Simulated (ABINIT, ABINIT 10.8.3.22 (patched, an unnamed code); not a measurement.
## A GW chain in ABINIT: BeS (F-43m)

Wanted: ground state, empty states, screening and self-energy for BeS (F-43m).

Main program and level: ABINIT 10.8.3.22 (patched build); PBE and many-body steps on it, plane waves.

The database entry behind the starting cell differs from later determinations by our own check (0.1 to 0.3 % short, probably kX units), so it need not match the best structure at ambient conditions.

## Step 1: Set-up

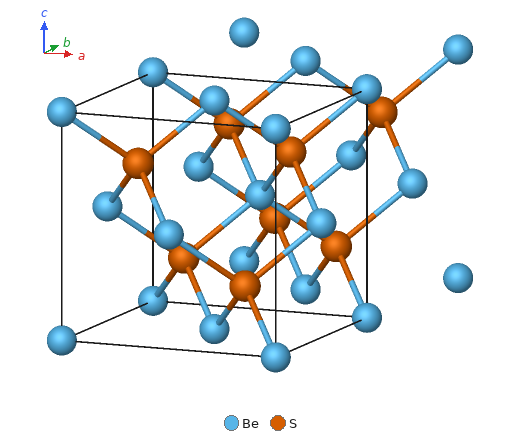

Start, viewed slightly off an axis; beryllium blue, sulfur orange. 1×2×1 cells are drawn. This picture shows the conventional cell, with its axes. Bonds to atoms that aren't drawn are left out. Some periodic images of atoms are drawn too.

As a file:

```cif
data_structure
_symmetry_space_group_name_H-M 'F-43m'
_symmetry_Int_Tables_number 216
_cell_length_a 4.8500
_cell_length_b 4.8500
_cell_length_c 4.8500
_cell_angle_alpha 90.000
_cell_angle_beta 90.000
_cell_angle_gamma 90.000
_cell_volume 114.08
loop_
_atom_site_label
_atom_site_type_symbol
_atom_site_symmetry_multiplicity
_atom_site_Wyckoff_symbol
_atom_site_fract_x
_atom_site_fract_y
_atom_site_fract_z
_atom_site_occupancy
Be1 Be 4 a 0.00000 0.00000 0.00000 1
S1 S 4 d 0.25000 0.25000 0.75000 1
```

The cell and positions come from the Crystallography Open Database and are kept as given unless a step says otherwise.

## Step 2: Ground state

This step: ABINIT 10.8.3.22 (patched build); DFT, PBE, plane waves, norm-conserving pseudopotentials.

The ground-state density comes first.

Input file run.abi:

```
acell 3*1.0 Angstrom
rprim 
  0.000000000000 2.425000000000 2.425000000000
  2.425000000000 -0.000000000000 2.425000000000
  2.425000000000 2.425000000000 -0.000000000000
ntypat 2
znucl 4 16
natom 2
typat 1 2
xred 
  0.000000000000 0.000000000000 0.000000000000
  0.250000000000 0.250000000000 0.250000000000
pp_dirpath "pseudos"
pseudos "Be.upf, S.upf"
ecut 38
ngkpt 8 8 8
nshiftk 1
shiftk 0 0 0
kptopt 1
chksymbreak 0
nband 10
occopt 1
tolvrs 1e-10
nstep 60
prtwf 0
optforces 0
optstress 0
indata_prefix "in"
outdata_prefix "out"
tmpdata_prefix "tmp"
```

Command:

```bash
abinit run.abi > log
```

Numbers of over 12 decimals in the logs are rounded to 6 here.

The log of the run:

```text
.Version 10.8.3.22 of ABINIT. v10.8.2 released Aug 2026.

 Symmetries : space group F-4 3 m (#216); Bravais cF (face-center cubic)
================================================================================
 Values of the parameters that define the memory need of the present run
     intxc =       0    ionmov =       0      iscf =       7    lmnmax =       6
     lnmax =       6     mgfft =      36  mpssoang =       3    mqgrid =    3001
     natom =       2  nloc_mem =       1    nspden =       1   nspinor =       1
    nsppol =       1      nsym =      24    n1xccc =    2501    ntypat =       2
    occopt =       1   xclevel =       2
-    mband =          10        mffmem =           1         mkmem =          29
       mpw =        2180          nfft =       46656          nkpt =          29
================================================================================
  Rough estimation (10% accuracy) of disk space for files :
================================================================================

--------------------------------------------------------------------------------
------------- Echo of variables that govern the present computation ------------
--------------------------------------------------------------------------------
 -outvars: echo values of preprocessed input variables --------
            acell      1.8897261259E+00  1.8897261259E+00  1.8897261259E+00 Bohr

      chksymbreak           0
             ecut      3.80000000E+01 Hartree
-          fftalg         112

              ixc     -101130
              kpt      0.00000000E+00  0.00000000E+00  0.00000000E+00
                       1.25000000E-01  0.00000000E+00  0.00000000E+00
                       2.50000000E-01  0.00000000E+00  0.00000000E+00
                       3.75000000E-01  0.00000000E+00  0.00000000E+00
                       5.00000000E-01  0.00000000E+00  0.00000000E+00
                       1.25000000E-01  1.25000000E-01  0.00000000E+00
                       2.50000000E-01  1.25000000E-01  0.00000000E+00
                       3.75000000E-01  1.25000000E-01  0.00000000E+00
                       5.00000000E-01  1.25000000E-01  0.00000000E+00
   [... 18 further rows ...]
                      -3.75000000E-01  5.00000000E-01  1.25000000E-01
                      -2.50000000E-01  5.00000000E-01  2.50000000E-01
         kptrlatt        8    0    0      0    8    0      0    0    8
          kptrlen      5.18460405E+01
P           mkmem          29
            natom           2
            nband          10
            ngfft          36      36      36
             nkpt          29
            nstep          60
             nsym          24
           ntypat           2
              occ      2.000000  2.000000  2.000000  2.000000  2.000000  0.000000
                       0.000000  0.000000  0.000000  0.000000
        optforces           0
        optstress           0
            prtwf           0
            rprim      0.0000000000E+00  2.4250000000E+00  2.4250000000E+00
[...]
spgroup         216

           tolvrs      1.00000000E-10

             xred      0.0000000000E+00  0.0000000000E+00  0.0000000000E+00
[...]
znucl        4.00000   16.00000

================================================================================

 chkinp: Checking input parameters for consistency.

================================================================================
== DATASET  1 ==================================================================
-   mpi_nproc: 1, omp_nthreads: -1 (-1 if OMP is not activated)

--- !DatasetInfo
iteration_state: {dtset: 1, }
dimensions: {natom: 2, nkpt: 29, mband: 10, nsppol: 1, nspinor: 1, nspden: 1, mpw: 2180, }
cutoff_energies: {ecut:  38.0, pawecutdg:  -1.0, }
electrons: {nelect:   1.00000000E+01, charge:   0.00000000E+00, occopt:   1.00000000E+00, tsmear:   1.00000000E-02, }

 Real(R)+Recip(G) space primitive vectors, cartesian coordinates (Bohr,Bohr^-1):
 R(1)=  0.0000000  4.5825859  4.5825859  G(1)= -0.1091087  0.1091087  0.1091087
 R(2)=  4.5825859  0.0000000  4.5825859  G(2)=  0.1091087 -0.1091087  0.1091087
 R(3)=  4.5825859  4.5825859  0.0000000  G(3)=  0.1091087  0.1091087 -0.1091087
 Unit cell volume ucvol=  1.9246946E+02 bohr^3
 Angles (23,13,12)=  6.00000000E+01  6.00000000E+01  6.00000000E+01 degrees

 getcut: wavevector=  0.0000  0.0000  0.0000  ngfft=  36  36  36
         ecut(hartree)=     38.000   => boxcut(ratio)=   2.00180

--- Pseudopotential description ------------------------------------------------
- Be Generated using ONCVPSP code by D. R. Hamann
-  4.00000   4.00000  171031                  znucl, zion, pspdat
12 -101130 1 -1 1358                          pspcod,pspxc,lmax,lloc,mmax
     nproj     2     2     0
  pspatm : epsatm=    3.09777737
         --- l  ekb(1:nproj) -->
[...]
pspatm: atomic psp has been read  and splines computed

- S Generated using ONCVPSP code by D. R. Hamann
- 16.00000   6.00000  171031                  znucl, zion, pspdat
12 -101130 2 -1 1146                          pspcod,pspxc,lmax,lloc,mmax
     nproj     2     2     2
  pspatm : epsatm=    9.01821529
         --- l  ekb(1:nproj) -->
[...]
2   -3.547662   -0.986524
 pspatm: atomic psp has been read  and splines computed

   1.21159927E+02                                ecore*ucvol(ha*bohr**3)
--------------------------------------------------------------------------------

_setup2: Arith. and geom. avg. npw (full set) are    2154.486    2154.466

================================================================================

--- !BeginCycle
iteration_state: {dtset: 1, }
solver: {iscf: 7, nstep: 60, nline: 4, wfoptalg: 0, }
tolerances: {tolvrs: 1.00E-10, }

     iter   Etot(hartree)      deltaE(h)  residm     vres2
 ETOT  1  -25.055133766644    -2.506E+01 4.948E-02 1.829E+01
 ETOT  2  -25.069651560388    -1.452E-02 2.589E-03 1.810E+00
 ETOT  3  -25.069909014586    -2.575E-04 5.272E-04 7.820E-02
 ETOT  4  -25.069917782219    -8.768E-06 2.410E-04 1.248E-03
 ETOT  5  -25.069917860778    -7.856E-08 1.100E-04 4.469E-05
 ETOT  6  -25.069917862703    -1.925E-09 7.436E-05 8.136E-07
 ETOT  7  -25.069917862734    -3.036E-11 9.569E-05 5.788E-09
 ETOT  8  -25.069917862733     4.334E-13 6.185E-05 1.885E-10
 ETOT  9  -25.069917862735    -1.538E-12 7.665E-05 7.981E-12

 At SCF step    9       vres2   =  7.98E-12 < tolvrs=  1.00E-10 =>converged.

--- !ResultsGS
iteration_state: {dtset: 1, }
comment   : Summary of ground state results
lattice_vectors:
- [  0.0000000,   4.5825859,   4.5825859, ]
- [  4.5825859,  -0.0000000,   4.5825859, ]
- [  4.5825859,   4.5825859,  -0.0000000, ]
lattice_lengths: [   6.48076,    6.48076,    6.48076, ]
lattice_angles: [ 60.000,  60.000,  60.000, ] # degrees, (23, 13, 12)
lattice_volume:   1.9246946E+02
convergence: {deltae: -1.538E-12, res2:  7.981E-12, residm:  7.665E-05, diffor:  0.000E+00, }
etotal    :  -2.50699179E+01
entropy   :   0.00000000E+00
fermie    :   1.40452550E-01
cartesian_stress_tensor: null
pressure_GPa: null
xred      :
- [  0.0000E+00,   0.0000E+00,   0.0000E+00, Be]
- [  2.5000E-01,   2.5000E-01,   2.5000E-01,  S]
cartesian_forces: null
force_length_stats: {min: null, max: null, mean: null, }

 Integrated electronic density in atomic spheres:
 ------------------------------------------------
 Atom  Sphere_radius  Integrated_density
    1        2.00000          3.18984406
    2        2.00000          4.04088644
================================================================================

 ----iterations are completed or convergence reached----

 Mean square residual over all n,k,spin=   36.626E-08; max=  76.654E-06
 reduced coordinates (array xred) for    2 atoms
       0.000000000000      0.000000000000      0.000000000000
       0.250000000000      0.250000000000      0.250000000000
 rms dE/dt=  0.0000E+00; max dE/dt=  0.0000E+00; dE/dt below (all hartree)
    1       0.000000000000      0.000000000000      0.000000000000
    2       0.000000000000      0.000000000000      0.000000000000

 cartesian coordinates (angstrom) at end:
    1      0.000000     0.000000     0.000000
    2      1.212500     1.212500     1.212500
 length scales=  1.889726125908  1.889726125908  1.889726125908 bohr
              =  1.000000000000  1.000000000000  1.000000000000 angstroms
 prteigrs : about to open file out_EIG
 Fermi (or HOMO) energy (hartree) =   0.14045   Average Vxc (hartree)=  -0.36590
 Eigenvalues (hartree) for nkpt=  29  k points:
 kpt#   1, nband= 10, wtk=  0.00195, kpt=  0.0000  0.0000  0.0000 (reduced coord)
  -3.49631   -0.36259    0.14045    0.14045    0.14045    0.34860    0.34860    0.34860
   0.35691    0.60540
 prteigrs : prtvol=0 or 1, do not print more k-points.

--- !EnergyTerms
iteration_state     : {dtset: 1, }
comment             : Components of total free energy in Hartree
kinetic             :  1.25773700079126E+01
hartree             :  3.78764935373910E+00
xc                  : -5.64138539611635E+00
Ewald energy        : -1.51064138871186E+01
psp_core            :  6.29502088146515E-01
local_psp           : -1.39704399532398E+01
non_local_psp       : -7.34620007605828E+00
total_energy        : -2.50699178627349E+01
total_energy_eV     : -6.82187218117899E+02
band_energy         : -7.38339146156938E+00

== END DATASET(S) ==============================================================
================================================================================

 -outvars: echo values of variables after computation  --------
           etotal     -2.5069917863E+01
            nband          10
             nkpt          29
          spgroup         216
 [... the other variables as echoed above ...]

 Calculation completed.
```

Wall time 16 s (1 MPI rank of Arm Neoverse V1, shared host); peak memory 0.07 GiB.

Numbers from this step:

| Item | Value |
| --- | --- |
| total energy | -682.1872 eV |
| gap | 3.114 eV |
| k of the valence top | 0, 0, 0 |
| k of the conduction bottom | 0.5, 0.5, 0 |
| least direct gap | 5.664 eV |

The gap is indirect, with the least direct gap 2.55 eV higher.

(Continued in part 2 of 3.)

[Paths, hosts, dates, memory and timing lines, banners, echoed tables and standing remarks are left out of the program output.]

[Logs are printed without paths, hosts, clocks, repeated set-up lines and the standing remarks that a program may print on its own settings, such as how far it seeks lower states.]

[Runs of the session that timed out or met a known fault of the program may be left out.]

[Hosts, paths, dates, database ids (printed as entryN), source tags and the programs' standing remarks are cut or masked in the printed files.]

[G0W0 gaps are taken among the corrected bands and points alone; a level outside them can change the order at an edge.]

[Where the unnamed code stands beside ABINIT at settings called matched, ABINIT's density can come from a denser mesh and the files from another edition; pairs whose starting gaps differed by over 0.03 eV were left out, so agreement reads better than it is.]
